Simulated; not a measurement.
Ga3As3H2: single-point calculation

System: Ga3As3H2 (slab, 8 atoms in the cell).
Method: DFT, r2SCAN, plane waves, PAW, no spin polarisation.

The structure derives from an entry of the Crystallography Open Database. Figures and captions count atoms from 1; the log counts them from 0 in places.

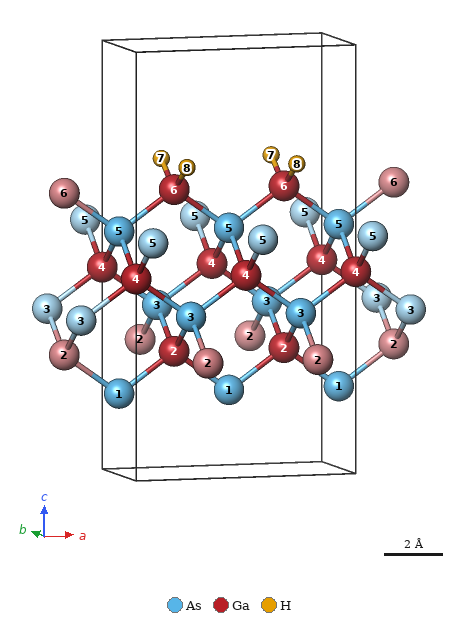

The structure (ball-and-stick view of the 2 × 1 repeat of the cell, with the vacuum cut short, seen slightly off an axis; neighbours outside the cell are drawn fainter; atoms are numbered from 1 in the order of the input). An atom can appear more than once, as a periodic image.

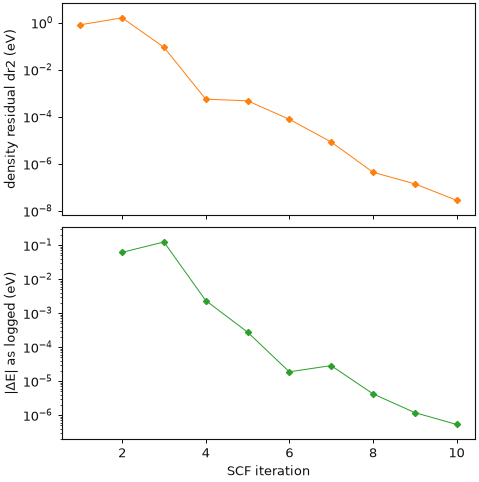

Convergence of the self-consistent field: density residual dr2 and size of the energy change against the SCF iteration. The residual falls almost steadily, with no more than small rises.

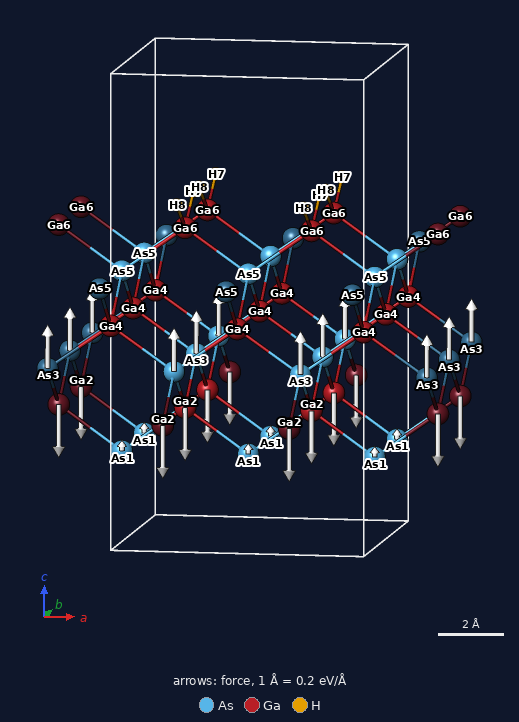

Forces on the atoms as white arrows (ball-and-stick view of the 2 × 2 repeat of the cell, with the vacuum cut short, seen slightly off an axis; neighbours outside the cell are drawn fainter; atoms are numbered from 1 in the order of the input). The largest act on Ga2 (0.34 eV/Å); As3 (0.28 eV/Å). The geometry is not a stationary point of this energy.

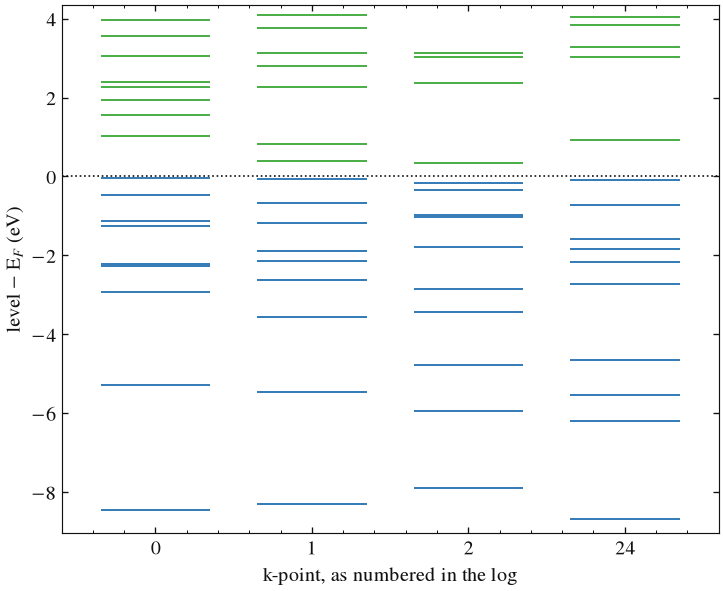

Kohn–Sham levels near the Fermi level (dotted) at the few k-points that the log prints; levels within 0.02 eV of each other stand side by side. The system is metallic on the full mesh.

These pictures come from the run below.

## The input
```yaml
crystal:
  lattice:
    - [4.0010046526, 0.0, 0.0]
    - [0.0, 4.0010046526, 0.0]
    - [0.0, 0.0, 26.0728438035]
  atoms:
    - { symbol: As, position: [0.0, 0.5, 0.3260097005] }
    - { symbol: Ga, position: [0.5, 0.5, 0.3802641874] }
    - { symbol: As, position: [0.5, 0.0, 0.4345186742] }
    - { symbol: Ga, position: [3.72232e-05, -0.0001613381, 0.4877833965] }
    - { symbol: As, position: [0.0002298811, 0.4998288707, 0.5436418991] }
    - { symbol: Ga, position: [0.5002494279, 0.4975196691, 0.597460084] }
    - { symbol: H, position: [0.4996180539, 0.8747988876, 0.6331768703] }
    - { symbol: H, position: [0.5006273151, 1.1210014054, 0.6331015804] }
kpoints:
  mp_grid: { grid: [7, 7, 1] }
hamiltonian:
  xc: r2scan
scf:
  occupations: { method: gaussian, width: 0.05 }
output:
  forces: true
  eigenvalues: true
efield:
  axis: 3
  dipole_correction: true
  ramp_width: 0.04
```

Launch command:
```bash
dft run input.yaml --threads 4 --pin off --max-ram 10240MiB --backend cpu --events-out ev --progress --plain --runs-dir out
```

## Log
```
Engine: dft, x86_64-unknown-linux-gnu
Pseudopotentials: kind: paw
Pseudopotential: As, paw, valence charge 15, recommended cutoff 500 eV (meta_gga), As.paw
Pseudopotential: Ga, paw, valence charge 13, recommended cutoff 500 eV (meta_gga), Ga.paw
Pseudopotential: H, paw, valence charge 1, recommended cutoff 500 eV (meta_gga), H.paw
Functional definition: r2SCAN
  parameter k0 = 0.174
  parameter k1 = 0.065
  parameter a1 = 4.9479
  exchange = r2scan_x(k0 = k0, k1 = k1, a1 = a1)
  correlation = r2scan_c
Crystal: 8 atoms, lattice volume = 417.375 Å³
Basis set: ecut = 500 eV, 10655 PW (Γ), exchange–correlation on 120×120×768 points (64 copies of the dense FFT grid, shifted against one another)
Bands: 52, of which v1, the nominal top of the filled ones, is band 43 counted from 1 (42 counted from 0)
Symmetry: 1 space group operations
Space group: P1 (ITA 1), of the structure as read, at distance tolerance 7.5e-5 Å
k-points: 25 of 49 (time reversal used)
Non-local potential: As, projectors of the file, l = 0: 2, l = 1: 2, l = 2: 3, l = 3: 1
Non-local potential: Ga, projectors of the file, l = 0: 2, l = 1: 2, l = 2: 3, l = 3: 1
Non-local potential: H, projectors of the file, l = 0: 2, l = 1: 1
PAW form: soft (Blöchl's): semilocal exchange-correlation on the pseudo side does not see the compensation charge
PAW frozen core: As, regenerated for the run's functional (the file was generated under x = pbe(κ = 0.804, μ = 0.2195149727645171), c = pbe(β = 0.06672455060314922))
PAW frozen core: Ga, regenerated for the run's functional (the file was generated under x = pbe(κ = 0.804, μ = 0.2195149727645171), c = pbe(β = 0.06672455060314922))
PAW one-centre angular grid: As, 590 points (default); XC on 160 Gauss nodes
PAW one-centre angular grid: Ga, 590 points (default); XC on 160 Gauss nodes
PAW one-centre angular grid: H, 302 points (default); XC on 160 Gauss nodes
Initial density: superposition of atomic densities (neutral atoms: chi_scale 0, normalization atom), corrected by the library's trained network
Initial wavefunctions: pseudopotential atomic-orbital guess
Functional: x = r2scan, c = r2scan; τ floored in thin density (d = 2e-4 eV/Å³)
SCF iter   1: F=—  HF=-25995.893078 eV  |F-HF|=—  |Δ(HF+E_count)|=         —  Δρ=5.97e-3  dr2=8.11e-1  dr2_τ=1.67e-2  ethr=1.77e-3  p=0.200 e·Å  D=8.67e-2 V/Å  ΔV_dip=-2.26 eV  dr2_dipole=3.57e-1  V_vac-E_F(+/−)=3.99/6.25 eV  ⟨swp⟩=6.9  Hψ=5069  notcnv=0  defer=19
efield: sawtooth ramp at fractional position 0.9596 (placed from the atoms, in the widest stretch of the axis that holds none; the zero of the levels goes with the place), width 0.0400; the density the first Hamiltonian is built on has a dipole p = 0.200 e·Å; the dipole correction subtracts the counter field D = 8.67e-2 V/Å, which shifts the + side's vacuum level by -2.26 eV against the − side's; the planar-averaged density in the ramp window peaks in size at 2.8e-6 e/Å³
preconditioner: auto → LDOS  [insulator: Δε(μ)=0.194 eV  Ē_g=14.463 eV  σ=0.050 eV  W_gap=0.76  n_scr=60 (ndim 8)  ℏωp=13.6 eV  f_vac=0.607  D(μ)=1.81/eV (n_scr^D=6)  ε∞_Penn≈1.9  β→1.0]
SCF iter   2: F=—  HF=-25995.954511 eV  |F-HF|=—  |Δ(HF+E_count)|=   6.14e-2  Δρ=6.41e-3  dr2=1.60e0  dr2_τ=2.44e-3  ethr=9.43e-4  p=0.117 e·Å  D=5.09e-2 V/Å  ΔV_dip=-1.33 eV  dr2_dipole=6.64e-1  V_vac-E_F(+/−)=4.69/6.02 eV  ⟨swp⟩=3.0  Hψ=2440  notcnv=0  defer=88
SCF iter   3: F=—  HF=-25995.830516 eV  |F-HF|=—  |Δ(HF+E_count)|=   1.24e-1  Δρ=1.29e-3  dr2=8.99e-2  dr2_τ=3.96e-5  ethr=9.43e-4  p=0.143 e·Å  D=6.21e-2 V/Å  ΔV_dip=-1.62 eV  dr2_dipole=3.81e-2  V_vac-E_F(+/−)=4.52/6.14 eV  ⟨swp⟩=3.1  Hψ=2049  notcnv=0  defer=88
SCF iter   4: F=—  HF=-25995.828180 eV  |F-HF|=—  |Δ(HF+E_count)|=   2.34e-3  Δρ=3.54e-4  dr2=5.59e-4  dr2_τ=9.39e-6  ethr=1.05e-4  p=0.149 e·Å  D=6.45e-2 V/Å  ΔV_dip=-1.68 eV  dr2_dipole=1.74e-5  V_vac-E_F(+/−)=4.47/6.15 eV  ⟨swp⟩=1.8  Hψ=1379  notcnv=0  defer=88
SCF iter   5: F=—  HF=-25995.827904 eV  |F-HF|=—  |Δ(HF+E_count)|=   2.76e-4  Δρ=1.69e-4  dr2=4.76e-4  dr2_τ=1.41e-6  ethr=6.50e-7  p=0.149 e·Å  D=6.45e-2 V/Å  ΔV_dip=-1.68 eV  dr2_dipole=1.41e-4  V_vac-E_F(+/−)=4.47/6.15 eV  ⟨swp⟩=2.0  Hψ=1926  notcnv=0  defer=88
SCF iter   6: F=—  HF=-25995.827885 eV  |F-HF|=—  |Δ(HF+E_count)|=   1.87e-5  Δρ=5.62e-5  dr2=7.80e-5  dr2_τ=1.90e-7  ethr=5.54e-7  p=0.149 e·Å  D=6.45e-2 V/Å  ΔV_dip=-1.68 eV  dr2_dipole=2.62e-5  V_vac-E_F(+/−)=4.48/6.16 eV  ⟨swp⟩=2.0  Hψ=1548  notcnv=0  defer=88
SCF iter   7: F=—  HF=-25995.827914 eV  |F-HF|=—  |Δ(HF+E_count)|=   2.85e-5  Δρ=2.20e-5  dr2=8.48e-6  dr2_τ=3.65e-8  ethr=9.07e-8  p=0.149 e·Å  D=6.44e-2 V/Å  ΔV_dip=-1.68 eV  dr2_dipole=2.56e-6  V_vac-E_F(+/−)=4.48/6.16 eV  ⟨swp⟩=1.9  Hψ=1501  notcnv=0  defer=88
SCF iter   8: F=—  HF=-25995.827918 eV  |F-HF|=—  |Δ(HF+E_count)|=   4.21e-6  Δρ=9.98e-6  dr2=4.38e-7  dr2_τ=6.55e-9  ethr=9.87e-9  p=0.149 e·Å  D=6.44e-2 V/Å  ΔV_dip=-1.68 eV  dr2_dipole=7.43e-9  V_vac-E_F(+/−)=4.48/6.16 eV  ⟨swp⟩=2.0  Hψ=1585  notcnv=0  defer=88
SCF iter   9: F=—  HF=-25995.827919 eV  |F-HF|=—  |Δ(HF+E_count)|=   1.18e-6  Δρ=5.25e-6  dr2=1.41e-7  dr2_τ=1.75e-9  ethr=1.16e-10  p=0.149 e·Å  D=6.44e-2 V/Å  ΔV_dip=-1.68 eV  dr2_dipole=2.61e-8  V_vac-E_F(+/−)=4.48/6.16 eV  ⟨swp⟩=14.0  Hψ=6159  notcnv=0
SCF iter  10: F=-25995.827920 eV  HF=-25995.827920 eV  |F-HF|=1.13e-7  |Δ(HF+E_count)|=   5.30e-7  Δρ=2.83e-6  dr2=2.82e-8  dr2_τ=5.47e-10  ethr=1.16e-10  p=0.149 e·Å  D=6.44e-2 V/Å  ΔV_dip=-1.68 eV  dr2_dipole=2.97e-9  V_vac-E_F(+/−)=4.48/6.16 eV  ⟨swp⟩=7.4  Hψ=4882  notcnv=0
SCF 1 converged in 10 iterations: F = -25995.827920 eV  dr2 = 2.82e-8
  greatest PAW one-centre occupation: 0.999 electrons in one spin orbital (limit 2), on the As atom at site 0 (counted from 0), in its partial waves of l = 2
SCF converged after 10 iterations
Free energy (F): -25995.827920 eV
Harris-Foulkes:  -25995.827920 eV  (|F-HF|=1.13e-7)
Internal energy: -25995.822854 eV  (E = F + TS)
E sigma→0 (E₀):  -25995.825387 eV
Entropy (-TS):   -0.005066 eV (-0.633 meV/atom)
Fermi energy:    -0.955174 eV
Dipole field:    D = 0.064392 V/Å  (p = 0.148524 e·Å, saw-weighted, corrected)
Work function:   Φ+ = 4.4797 eV   Φ− = 6.1585 eV
Levels:          The Fermi level and band energies are counted from a zero that moves with the ramp; work functions are not
--- Per-component energies (eV) ---
  E_band       = -1729.019748
  E_kinetic    = 677.308494
  E_local      = -92809.286247  (includes V_loc(G=0)·N_el)
  E_nonlocal   = -729.382143
  E_hartree    = 46084.430683
  E_xc         = -424.995127
  E_vxc        = -454.101006  (∫ρ·V_xc dr)
  E_paw        = -11551.903440  (= ΣΔE_a)
  E_vpaw       = -609.415698  (= ΣTr[D̂ρ^β])
  E_aug_tail   = -0.000874  (compensation charges beyond the density's cutoff)
  E_vtau       = 24.687389  (kinetic-family band-sum trace: ∫τ·v_τ [+ j·A + Jᵃ·Aᵃ] dr)
  E_efield     = 0.004782  (sawtooth field / dipole correction)
  E_vefield    = 2.300545  (∫n·V_field dr)
  E_ewald      = 32764.332452
  E_core_change = -6.331433  (= ΣΔE_core)
  E_smearing   = -0.005066  (= −TS)
  E_closure    = -0.000000  (closes the sum)
  Σ components = -25995.827920   (vs F -25995.827920, Δ=0.00e0)
--- Forces (eV/Å), atoms counted from 1 ---
  atom   1  As     0.00004054    -0.00025721     0.07028926
  atom   2  Ga     0.00003135     0.00092624    -0.34010289
  atom   3  As     0.00165615    -0.00393209     0.28056425
  atom   4  Ga    -0.00095016     0.00426294    -0.05312064
  atom   5  As    -0.00057132    -0.01043844     0.06130999
  atom   6  Ga    -0.00063668     0.02778114     0.01978232
  atom   7  H      0.00520843     0.01733914    -0.02252285
  atom   8  H     -0.00477801    -0.03568201    -0.01619334
  max |Σ_I F_I| component: 6.10e-6 eV/Å
--- Band table (eV; the first three rows and the last of 25) ---
  k-point 0: bands = ["-36.7710", "-36.7651", "-36.7624", "-36.7543", "-36.7482", "-36.6165", "-36.6089", "-36.5983", "-36.5833", "-36.5749", "-36.4409", "-36.3973", "-36.3695", "-36.2417", "-36.2309", "-16.2008", "-16.1333", "-16.0874", "-16.0655", "-16.0616", "-16.0235", "-16.0225", "-16.0110", "-15.9888", "-15.9840", "-15.5598", "-15.5053", "-15.4471", "-15.4237", "-15.3868", "-13.6506", "-12.6684", "-11.1851", "-9.4029", "-6.2493", "-3.8791", "-3.2221", "-3.1704", "-2.2049", "-2.0845", "-1.4307", "-1.0034", "0.0653", "0.6004", "0.9755", "1.3144", "1.4344", "2.0856", "2.6020", "3.0130", "3.6896", "3.8788"]
  k-point 1: bands = ["-36.7711", "-36.7648", "-36.7624", "-36.7543", "-36.7483", "-36.6165", "-36.6089", "-36.5984", "-36.5830", "-36.5750", "-36.4407", "-36.3973", "-36.3696", "-36.2417", "-36.2309", "-16.1981", "-16.1289", "-16.0936", "-16.0666", "-16.0645", "-16.0252", "-16.0207", "-16.0119", "-15.9896", "-15.9832", "-15.5616", "-15.5070", "-15.4468", "-15.4228", "-15.3886", "-13.4963", "-12.5535", "-11.1646", "-9.2517", "-6.4119", "-4.5141", "-3.5697", "-3.0962", "-2.8559", "-2.1346", "-1.6287", "-1.0245", "-0.5641", "-0.1207", "1.3017", "1.8487", "2.1708", "2.7970", "3.1375", "3.7068", "3.7923", "4.0195"]
  k-point 2: bands = ["-36.7713", "-36.7641", "-36.7624", "-36.7543", "-36.7484", "-36.6165", "-36.6089", "-36.5986", "-36.5823", "-36.5751", "-36.4402", "-36.3974", "-36.3697", "-36.2417", "-36.2308", "-16.1949", "-16.1196", "-16.1045", "-16.0769", "-16.0622", "-16.0291", "-16.0165", "-16.0140", "-15.9913", "-15.9816", "-15.5716", "-15.5034", "-15.4459", "-15.4210", "-15.3928", "-13.0697", "-12.2761", "-11.1758", "-8.8478", "-6.8942", "-5.7304", "-4.3875", "-3.8152", "-2.7503", "-1.9834", "-1.9399", "-1.3104", "-1.1177", "-0.6066", "1.4025", "2.0614", "2.1763", "3.5436", "4.2631", "4.3793", "4.5102", "5.0834"]
  k-point 24: bands = ["-36.7711", "-36.7645", "-36.7629", "-36.7530", "-36.7486", "-36.6170", "-36.6077", "-36.5984", "-36.5825", "-36.5753", "-36.4401", "-36.3976", "-36.3696", "-36.2421", "-36.2298", "-16.1655", "-16.1366", "-16.1271", "-16.0766", "-16.0678", "-16.0520", "-16.0184", "-16.0013", "-15.9985", "-15.9637", "-15.5347", "-15.5101", "-15.4895", "-15.3989", "-15.3964", "-12.3452", "-11.9372", "-10.6282", "-9.6358", "-7.1597", "-6.5015", "-5.6101", "-3.6838", "-3.1295", "-2.7815", "-2.5385", "-1.6892", "-1.0343", "-0.0241", "2.0776", "2.3291", "2.8738", "3.0752", "4.2289", "4.5047", "4.7041", "5.1266"]
```

## Summary

| quantity | value |
| --- | --- |
| outcome | converged |
| electrons treated | 86 |
| free energy | −25995.8279 eV |
| Fermi energy | −0.955 eV |
| gap on the k-point mesh | none (metallic) |
| largest force (length of the vector) | 0.340 eV/Å |
| hardware | 4 threads of Intel Xeon (Granite Rapids), 32 GiB of memory available, shared host |
| wall time | 14 s (CPU time 54 s) |
| peak memory | 1.6 GiB |

## Notes

Settings chosen away from the usual ones: hamiltonian.xc set to r2scan (from pbesol); basis.ecutwfc removed.
